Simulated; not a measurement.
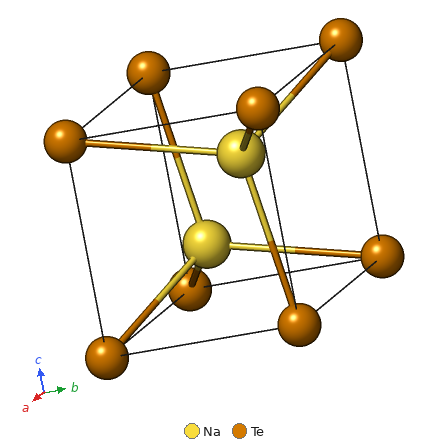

System: Na₂Te, space group Fm-3m (No. 225). The picture shows the cell.

The given structure:
```
CELL_PARAMETERS angstrom
0.00000 3.63909 3.63909
3.63909 0.00000 3.63909
3.63909 3.63909 0.00000
ATOMIC_POSITIONS crystal
Na 0.25000 0.25000 0.25000
Na 0.75000 0.75000 0.75000
Te 0.00000 0.00000 0.00000
```

Computed with an electronic-structure code: Born effective charges by linear response at the zone centre, in units of the proton charge, Cartesian axes of the given cell; DFT, PBE, plane waves, PAW. Level: PBE, no spin polarisation.

```json
{"setting": "periodic directions", "value": "3"}
{"setting": "potentials", "value": "PAW"}
{"setting": "wave cutoff", "value": "420 eV"}
{"setting": "k mesh", "value": "6×6×6"}
```

Describe the result: the mean Born effective charge of each atom. The cases: Na 1; Na 2; Te.

The largest in size is that of Te, −2.02 e, and the charges add up to 0.00 e. The charges are isotropic.

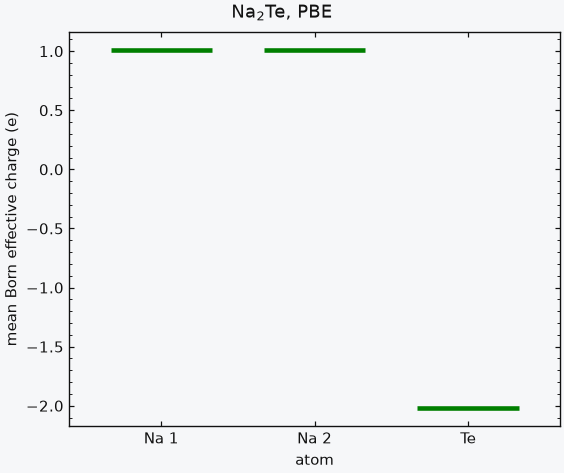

Timing: the run behind this (3 atoms in its input) took 22 s (wall time) on 2 threads of AMD EPYC 7R13 (Zen 3), with a peak memory of 0.73 GiB. The host was shared, so the time is rough. The program was a development build.
